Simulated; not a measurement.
# ScSi2: a trial structure relaxed

Where does this trial cell of ScSi2 go when cell and atoms are let free?

Method: DFT PBE, scalar-relativistic, plane waves, PAW.

## (1) The system as given

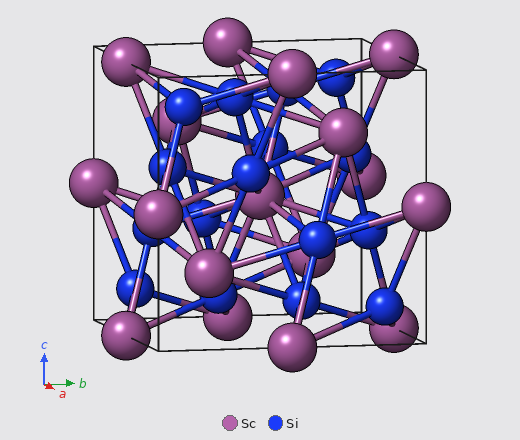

The starting structure, seen slightly off an axis (scandium pink, silicon blue). The cell drawn here is the conventional one.

As a file:

```
Sc Si
1.0
     0.00000    3.66619    3.66619
     3.66619    0.00000    3.66619
     3.66619    3.66619    0.00000
Sc Si
2 4
Cartesian
  3.6662 3.6662 3.6662
  5.4993 5.4993 5.4993
  2.7496 2.7496 0.9165
  0.9165 0.9165 0.9165
  2.7496 0.9165 2.7496
  0.9165 2.7496 2.7496
```

A structure generator made this guess: species swapped into a database cell of TaV2 (Fd-3m, No. 227), with Sc on the Ta sites and Si on the V sites. Its size is a rough estimate.

## (2) A first look at the guess

input.yaml reads:

```yaml
crystal:
  lattice:
    - [0.0, 3.66619212, 3.66619212]
    - [3.66619212, 0.0, 3.66619212]
    - [3.66619212, 3.66619212, 0.0]
  atoms:
    - { symbol: Sc, position: [0.5, 0.5, 0.5] }
    - { symbol: Sc, position: [0.75, 0.75, 0.75] }
    - { symbol: Si, position: [0.125, 0.125, 0.625] }
    - { symbol: Si, position: [0.125, 0.125, 0.125] }
    - { symbol: Si, position: [0.125, 0.625, 0.125] }
    - { symbol: Si, position: [0.625, 0.125, 0.125] }
basis:
  ecutwfc: 420
kpoints:
  mp_grid: { grid: [4, 4, 4] }
hamiltonian:
  xc: pbe
scf:
  occupations: { method: gaussian, width: 0.1 }
  lower_state_search: "off"
output:
  forces: true
  stress: true
  eigenvalues: true
```

Launch:

```
> dft run input.yaml --threads 1 --pin off --max-ram 2560MiB --backend cpu --events-out ev --progress --plain --runs-dir out
```

Log:

```text
[... 31 lines left out ...]
SCF 1 converged in 6 iterations: F = -6816.455310 eV  dr2 = 7.56e-9
SCF converged after 6 iterations
Free energy (F): -6816.455310 eV
Harris-Foulkes:  -6816.455310 eV  (|F-HF|=1.21e-9)
Internal energy: -6816.406334 eV  (E = F + TS)
E sigma→0 (E₀):  -6816.430822 eV
Entropy (-TS):   -0.048976 eV (-8.163 meV/atom)
Fermi energy:    11.459732 eV
--- Per-component energies (eV) ---
  E_band       = -213.744470
  E_kinetic    = 691.903705
  E_local      = -1770.420538  (includes V_loc(G=0)·N_el)
  E_nonlocal   = 265.603730
  E_hartree    = 646.689619
  E_xc         = -434.327891
  E_vxc        = -452.143360  (∫ρ·V_xc dr)
  E_paw        = -3961.435599  (= ΣΔE_a)
  E_vpaw       = -242.068820  (= ΣTr[D̂ρ^β])
  E_aug_tail   = 0.000048  (compensation charges beyond the density's cutoff)
  E_ewald      = -2254.419409
  E_smearing   = -0.048976  (= −TS)
  E_closure    = 0.000000  (closes the sum)
  Σ components = -6816.455310   (vs F -6816.455310, Δ=0.00e0)
--- Forces (eV/Å), atoms counted from 1 ---
  atom   1  Sc     0.00000000     0.00000000    -0.00000000
  atom   2  Sc    -0.00000000     0.00000000     0.00000000
  atom   3  Si    -0.00000000     0.00000000    -0.00000000
  atom   4  Si    -0.00000000     0.00000000     0.00000000
  atom   5  Si    -0.00000000     0.00000000     0.00000000
  atom   6  Si    -0.00000000     0.00000000    -0.00000000
  max |Σ_I F_I| component: 1.16e-18 eV/Å
--- Stress (GPa, compression-positive) ---
       -5.210315       0.000000       0.000000
        0.000000      -5.210315      -0.000000
        0.000000       0.000000      -5.210315
  P = ⅓ Tr σ = -5.2103 GPa (-52.103 kbar)
--- Band table (eV; the first three rows and the last of 8) ---
  k-point 0: bands = ["-38.2522", "-38.1947", "-16.9651", "-16.9651", "-16.9651", "-16.8226", "-16.8226", "-16.8226", "-1.6279", "4.4309", "5.6671", "5.6671", "5.6671", "6.6625", "6.6625", "6.6625", "7.8182", "7.8182", "10.6604", "12.5091", "12.5091", "12.5091", "13.8639", "13.8639", "14.1892"]
  k-point 1: bands = ["-38.2462", "-38.2007", "-16.9748", "-16.9748", "-16.9674", "-16.8243", "-16.8132", "-16.8132", "-1.2028", "2.6625", "5.0598", "5.0598", "5.5109", "7.1632", "7.1632", "8.6052", "8.6363", "8.6363", "11.4531", "12.0703", "12.5043", "12.5043", "13.0030", "13.0030", "13.9189"]
  k-point 2: bands = ["-38.2378", "-38.2090", "-16.9834", "-16.9834", "-16.9709", "-16.8248", "-16.8049", "-16.8049", "-0.4709", "1.2502", "4.7215", "4.7215", "5.3047", "7.3850", "7.3850", "9.9619", "9.9619", "10.3654", "11.3210", "11.5157", "11.5157", "12.9513", "12.9513", "13.2447", "13.5292"]
  k-point 7: bands = ["-38.2234", "-38.2234", "-17.0037", "-17.0037", "-16.8962", "-16.8962", "-16.7878", "-16.7878", "0.4617", "0.4617", "3.7546", "3.7546", "7.6090", "7.6090", "7.9323", "7.9323", "10.4971", "10.4971", "11.7489", "11.7489", "12.2153", "12.2153", "12.7484", "12.7484", "13.9836"]
```

Wall time 1.2 s (1 thread of Arm Neoverse V2, shared host); peak memory 0.33 GiB.

The probe gives pressure -5.2 GPa, largest force 0.00 eV/Å, gap on this mesh none (metal). A cheap, loose relaxation comes first.

## (3) Coarse relaxation

input.yaml: that of step 2 with these lines changed.

```diff
@@ -25 +25,6 @@
   eigenvalues: true
+relax:
+  adjacent_minimum: "off"
+  f_tol: 0.04
+  max_steps: 70
+  cell: { stress_tol: 0.4 }
```

Launch:

```
> dft run input.yaml --threads 1 --pin off --max-ram 2560MiB --backend cpu --events-out ev --progress --plain --runs-dir out
```

Log:

```text
Warning: RAYON_NUM_THREADS=1 ignored (pool sized by the plan → 1); use --threads N
Engine: dft, aarch64-unknown-linux-gnu
Pseudopotentials: kind: paw
Pseudopotential: Sc, paw, valence charge 11, recommended cutoff 420 eV (normal), Sc.paw
Pseudopotential: Si, paw, valence charge 4, recommended cutoff 420 eV (normal), Si.paw
Functional definition: PBE
  parameter kappa = 0.804
  parameter beta = 0.06672455060314922
  exchange = pbe_x(kappa = kappa, mu = beta*pi^2/3)
  correlation = pbe_c(beta = beta)
Crystal: 6 atoms, lattice volume = 98.554 Å³
Basis set: ecut = 420 eV, 1917 PW (Γ), exchange–correlation on 72×72×72 points (8 copies of the dense FFT grid, shifted against one another)
Bands: 25, of which v1, the nominal top of the filled ones, is band 19 counted from 1 (18 counted from 0)
Symmetry: 48 space group operations
Space group: Fd-3m (ITA 227), of the structure as read, at distance tolerance 4.6e-5 Å
k-points: 8 of 64
Non-local potential: Sc, projectors of the file, l = 0: 3, l = 1: 2, l = 2: 3, l = 3: 1
Non-local potential: Si, projectors of the file, l = 0: 2, l = 1: 2, l = 2: 2
PAW form: soft (Blöchl's): semilocal exchange-correlation on the pseudo side does not see the compensation charge
PAW one-centre angular grid: Sc, 590 points (default); XC on 64 Gauss nodes
PAW one-centre angular grid: Si, 110 points (default); XC on 64 Gauss nodes
Initial density: superposition of atomic densities (neutral atoms: chi_scale 0, normalization atom), corrected by the library's trained network
Initial wavefunctions: pseudopotential atomic-orbital guess
Functional: x = pbe(κ = 0.804, μ = 0.2195149727645171), c = pbe(β = 0.06672455060314922)
SCF iter   1: F=—  HF=-6816.457962 eV  |F-HF|=—  |Δ(HF+E_count)|=         —  Δρ=4.21e-3  dr2=3.05e-2  ethr=1.77e-3  ⟨swp⟩=5.8  Hψ=972  notcnv=0
preconditioner: auto → Kerker (q_TF=auto, 2.328 Å⁻¹)  [metal: Δε(μ)=0.033 eV  Ē_g=6.196 eV  σ=0.100 eV  W_gap=0.19  n_scr=14 (ndim 8)  ℏωp=17.5 eV  f_vac=0.000  D(μ)=9.26/eV (n_scr^D=112)]
SCF iter   2: F=—  HF=-6816.455166 eV  |F-HF|=—  |Δ(HF+E_count)|=   2.80e-3  Δρ=2.24e-3  dr2=5.27e-3  ethr=8.04e-5  ⟨swp⟩=1.0  Hψ=264  notcnv=0
SCF iter   3: F=—  HF=-6816.455239 eV  |F-HF|=—  |Δ(HF+E_count)|=   7.28e-5  Δρ=6.04e-4  dr2=2.49e-4  ethr=1.39e-5  ⟨swp⟩=1.9  Hψ=211  notcnv=0
SCF iter   4: F=—  HF=-6816.455282 eV  |F-HF|=—  |Δ(HF+E_count)|=   4.33e-5  Δρ=1.09e-4  dr2=1.69e-5  ethr=6.55e-7  ⟨swp⟩=1.2  Hψ=219  notcnv=0
SCF iter   5: F=—  HF=-6816.455310 eV  |F-HF|=—  |Δ(HF+E_count)|=   2.79e-5  Δρ=1.84e-5  dr2=3.71e-7  ethr=4.46e-8  ⟨swp⟩=2.0  Hψ=217  notcnv=0
SCF iter   6: F=-6816.455310 eV  HF=-6816.455310 eV  |F-HF|=1.18e-9  |Δ(HF+E_count)|=   2.25e-8  Δρ=2.91e-6  dr2=7.53e-9  ethr=2.63e-10  ⟨swp⟩=7.2  Hψ=837  notcnv=0
SCF 1 converged in 6 iterations: F = -6816.455310 eV  dr2 = 7.53e-9
relax step   1: F+E_penalty+E_count = -6816.45530981 eV  Δ(F+E_penalty+E_count) = +0.000e0 eV  max|allowed force component| = 1.927e-19 eV/Å  Δτ_max = 0.0000 Å  P = -5.210 GPa  Ω = 98.554 Å³  (6 SCF iters, dr2 threshold 1.00e-7 eV, accepted)
Crystal: 6 atoms, lattice volume = 92.955 Å³
Basis set: ecut = 420 eV, 1837 PW (Γ), exchange–correlation on 72×72×72 points (8 copies of the dense FFT grid, shifted against one another)
Initial density: handed on by an earlier stage of this run
Initial wavefunctions: those handed on with the density
iter 1 solved again at ethr=1.06e-4 eV; its pass at ethr=3.10e-3 eV (dr2=4.04e-2 eV) is discarded
SCF iter   1: F=—  HF=-6816.559204 eV  |F-HF|=—  |Δ(HF+E_count)|=         —  Δρ=4.10e-3  dr2=4.03e-2  ethr=1.06e-4  ⟨swp⟩=1.0  Hψ=1220  notcnv=0
preconditioner: auto → Kerker (q_TF=auto, 2.350 Å⁻¹)  [metal: Δε(μ)=0.062 eV  Ē_g=6.472 eV  σ=0.100 eV  W_gap=0.34  n_scr=14 (ndim 8)  ℏωp=18.1 eV  f_vac=0.000  D(μ)=7.26/eV (n_scr^D=64)]
SCF iter   2: F=—  HF=-6816.552820 eV  |F-HF|=—  |Δ(HF+E_count)|=   6.38e-3  Δρ=1.33e-3  dr2=1.94e-3  ethr=1.06e-4  ⟨swp⟩=2.0  Hψ=281  notcnv=0
SCF iter   3: F=—  HF=-6816.552090 eV  |F-HF|=—  |Δ(HF+E_count)|=   7.30e-4  Δρ=6.66e-4  dr2=5.54e-4  ethr=5.11e-6  ⟨swp⟩=1.5  Hψ=254  notcnv=0
SCF iter   4: F=—  HF=-6816.551865 eV  |F-HF|=—  |Δ(HF+E_count)|=   2.25e-4  Δρ=9.59e-5  dr2=9.62e-6  ethr=1.46e-6  ⟨swp⟩=2.0  Hψ=281  notcnv=0
SCF iter   5: F=-6816.551862 eV  HF=-6816.551862 eV  |F-HF|=3.80e-7  |Δ(HF+E_count)|=   2.95e-6  Δρ=1.81e-5  dr2=4.70e-7  ethr=1.58e-9  ⟨swp⟩=6.1  Hψ=893  notcnv=0
SCF 2 converged in 5 iterations: F = -6816.551862 eV  dr2 = 4.70e-7
relax step   2: F+E_penalty+E_count = -6816.55186183 eV  Δ(F+E_penalty+E_count) = -9.655e-2 eV  max|allowed force component| = 1.697e-17 eV/Å  Δτ_max = 0.0000 Å  P = +0.074 GPa  Ω = 92.955 Å³  energy of the carried Pulay correction = +1.130e-3 eV  (5 SCF iters, dr2 threshold 6.00e-7 eV, accepted)
Initial wavefunctions: pseudopotential atomic-orbital guess (no wavefunctions were taken with the density)
iter 1 solved again at ethr=2.67e-7 eV; its pass at ethr=3.10e-3 eV (dr2=1.01e-4 eV) is discarded
SCF iter   1: F=—  HF=-6816.550920 eV  |F-HF|=—  |Δ(HF+E_count)|=         —  Δρ=7.37e-5  dr2=1.16e-6  ethr=2.67e-7  ⟨swp⟩=2.5  Hψ=1449  notcnv=0
preconditioner: auto → Kerker (q_TF=auto, 2.350 Å⁻¹)  [metal: Δε(μ)=0.035 eV  Ē_g=6.509 eV  σ=0.100 eV  W_gap=0.19  n_scr=14 (ndim 8)  ℏωp=18.1 eV  f_vac=0.000  D(μ)=8.13/eV (n_scr^D=112)]
SCF iter   2: F=—  HF=-6816.550922 eV  |F-HF|=—  |Δ(HF+E_count)|=   1.44e-6  Δρ=3.73e-5  dr2=2.42e-7  ethr=3.06e-9  ⟨swp⟩=2.0  Hψ=335  notcnv=0
SCF iter   3: F=—  HF=-6816.550922 eV  |F-HF|=—  |Δ(HF+E_count)|=   2.72e-7  Δρ=1.76e-5  dr2=4.56e-8  ethr=6.36e-10  ⟨swp⟩=1.1  Hψ=208  notcnv=0
SCF iter   4: F=-6816.550922 eV  HF=-6816.550922 eV  |F-HF|=1.06e-9  |Δ(HF+E_count)|=   7.41e-8  Δρ=2.81e-6  dr2=1.69e-9  ethr=1.01e-11  ⟨swp⟩=3.0  Hψ=796  notcnv=0
SCF 3 converged in 4 iterations: F = -6816.550922 eV  dr2 = 1.69e-9
relax step   3: F+E_penalty+E_count = -6816.55092213 eV  Δ(F+E_penalty+E_count) = +9.397e-4 eV  max|allowed force component| = 1.793e-17 eV/Å  Δτ_max = 0.0000 Å  P = +0.062 GPa  Ω = 92.955 Å³  stress off target by 6.15e-2 GPa  SCF on the basis re-selected at this cell (its energy is not comparable with the rows above)  (4 SCF iters)
basis re-selected at this cell: Δ(F+E_penalty+E_count) = +9.397e-4 eV, ΔP = -0.012 GPa vs the last step (what re-selecting the basis moved, of the pressure what is left beyond the Pulay correction that the steps carried, after the strain that the cell walked since its last selection, with what the two solves' SCF thresholds leave and, on support functions, any second-order correction that the steps lacked; it is no measure of the basis error at this ecutwfc). This SCF's stress stands 6.15e-2 GPa from its target on what of the cell is left free (relax.cell.stress_tol is 4.00e-1 GPa) and its largest allowed force component is 1.79e-17 eV/Å (relax.f_tol is 4.00e-2 eV/Å): within both
SCF converged after 4 iterations
Free energy (F): -6816.550922 eV
Harris-Foulkes:  -6816.550922 eV  (|F-HF|=1.06e-9)
Internal energy: -6816.510256 eV  (E = F + TS)
E sigma→0 (E₀):  -6816.530589 eV
Entropy (-TS):   -0.040666 eV (-6.778 meV/atom)
Fermi energy:    12.290750 eV
--- Per-component energies (eV) ---
  E_band       = -183.858154
  E_kinetic    = 699.386681
  E_local      = -1717.718603  (includes V_loc(G=0)·N_el)
  E_nonlocal   = 266.588895
  E_hartree    = 633.380908
  E_xc         = -437.121910
  E_vxc        = -455.913116  (∫ρ·V_xc dr)
  E_paw        = -3962.218549  (= ΣΔE_a)
  E_vpaw       = -242.963059  (= ΣTr[D̂ρ^β])
  E_aug_tail   = 0.000045  (compensation charges beyond the density's cutoff)
  E_ewald      = -2298.807723
  E_smearing   = -0.040666  (= −TS)
  E_closure    = -0.000000  (closes the sum)
  Σ components = -6816.550922   (vs F -6816.550922, Δ=0.00e0)
--- Forces (eV/Å), atoms counted from 1 ---
  atom   1  Sc     0.00000000    -0.00000000    -0.00000000
  atom   2  Sc    -0.00000000     0.00000000     0.00000000
  atom   3  Si    -0.00000000    -0.00000000     0.00000000
  atom   4  Si    -0.00000000    -0.00000000    -0.00000000
  atom   5  Si     0.00000000    -0.00000000     0.00000000
  atom   6  Si     0.00000000    -0.00000000    -0.00000000
  max |Σ_I F_I| component: 1.16e-18 eV/Å
--- Stress (GPa, compression-positive) ---
        0.061539       0.000000       0.000000
        0.000000       0.061539       0.000000
        0.000000       0.000000       0.061539
  P = ⅓ Tr σ = 0.0615 GPa (0.615 kbar)
--- Band table (eV; the first three rows and the last of 8) ---
  k-point 0: bands = ["-37.2385", "-37.1645", "-15.9822", "-15.9822", "-15.9822", "-15.8102", "-15.8102", "-15.8102", "-1.2621", "4.8855", "6.4115", "6.4115", "6.4115", "7.2435", "7.2435", "7.2435", "8.4157", "8.4157", "11.4611", "13.4334", "13.4334", "13.4334", "14.8457", "14.8457", "15.1215"]
  k-point 1: bands = ["-37.2307", "-37.1722", "-15.9946", "-15.9946", "-15.9867", "-15.8115", "-15.7983", "-15.7983", "-0.8145", "3.1663", "5.7247", "5.7247", "6.0546", "7.7683", "7.7683", "9.3284", "9.3284", "9.3378", "12.2675", "12.9026", "13.4477", "13.4477", "13.8709", "13.8709", "14.9074"]
  k-point 2: bands = ["-37.2199", "-37.1830", "-16.0055", "-16.0055", "-15.9928", "-15.8110", "-15.7877", "-15.7877", "-0.0437", "1.7137", "5.3616", "5.3616", "5.8327", "8.0087", "8.0087", "10.6794", "10.6794", "11.1142", "12.0479", "12.4014", "12.4014", "13.8843", "13.8843", "14.2150", "14.6862"]
  k-point 7: bands = ["-37.2014", "-37.2014", "-16.0318", "-16.0318", "-15.8994", "-15.8994", "-15.7661", "-15.7661", "0.9108", "0.9108", "4.3489", "4.3489", "8.2349", "8.2349", "8.5860", "8.5860", "11.2190", "11.2190", "12.5616", "12.5616", "13.1894", "13.1894", "13.6578", "13.6578", "14.9409"]
--- Relaxed structure (2 steps of the walk, 2 accepted, 1 SCFs on fresh bases) ---
  F+E_penalty+E_count = -6816.55092213 eV   max|allowed force component| = 1.793e-17 eV/Å   (the final SCF, on the basis selected at the relaxed cell)
  cell:  # Å, volume = 92.9548 Å³
    - [1.019074406579118e-34, 3.5954006029463876, 3.5954006029463876]
    - [3.5954006029463876, -1.528611609868677e-33, 3.5954006029463876]
    - [3.5954006029463876, 3.5954006029463876, -7.133520846053825e-34]
  atoms:
    - { symbol: Sc, position: [0.5, 0.5, 0.5] }
    - { symbol: Sc, position: [0.75, 0.75, 0.75] }
    - { symbol: Si, position: [0.125, 0.125, 0.6249999999999999] }
    - { symbol: Si, position: [0.125, 0.125, 0.125] }
    - { symbol: Si, position: [0.125, 0.6249999999999999, 0.125] }
    - { symbol: Si, position: [0.6249999999999999, 0.125, 0.125] }
```

Run time: 3.9 s. Hardware: 1 thread of Arm Neoverse V2, shared host; peak memory 0.35 GiB.

Step by step:

| step | energy from step 1 (eV/cell) | largest force component (eV/Å) | pressure (GPa) | volume (Å³) |
| --- | --- | --- | --- | --- |
| 1 | 0.0000 | 0.0000 | -5.21 | 98.55 |
| 2 | -0.0966 | 0.0000 | 0.07 | 92.95 |
| 3 | -0.0956 | 0.0000 | 0.06 | 92.95 |

Step 1 is the start. Step 3 repeats the geometry before it on a plane-wave basis chosen anew for that cell, so its energy need not be comparable with the rows above.

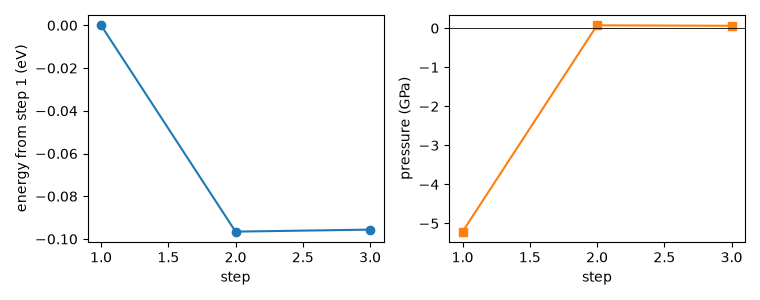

Energy and pressure along the relaxation.

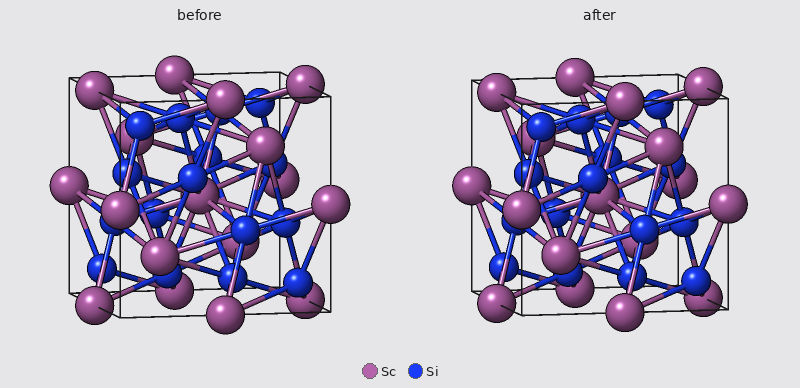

The structure before (left) and after (right) the relaxation, drawn at the same scale.

Lengths and angles in the start's conventional setting:

|  | before | after | change |
| --- | --- | --- | --- |
| a (Å) | 7.332 | 7.191 | -1.9 % |
| b (Å) | 7.332 | 7.191 | -1.9 % |
| c (Å) | 7.332 | 7.191 | -1.9 % |
| volume (Å³/atom) | 16.43 | 15.49 | -5.7 % |
| shortest distance (Å) | 2.592 | 2.542 | -1.9 % |
| space group (0.01 Å) | Fd-3m | Fd-3m | same |

The run keeps the 48 symmetry operations of the start, so it could not have lowered the symmetry.

(Part 1 of 2 ends here.)
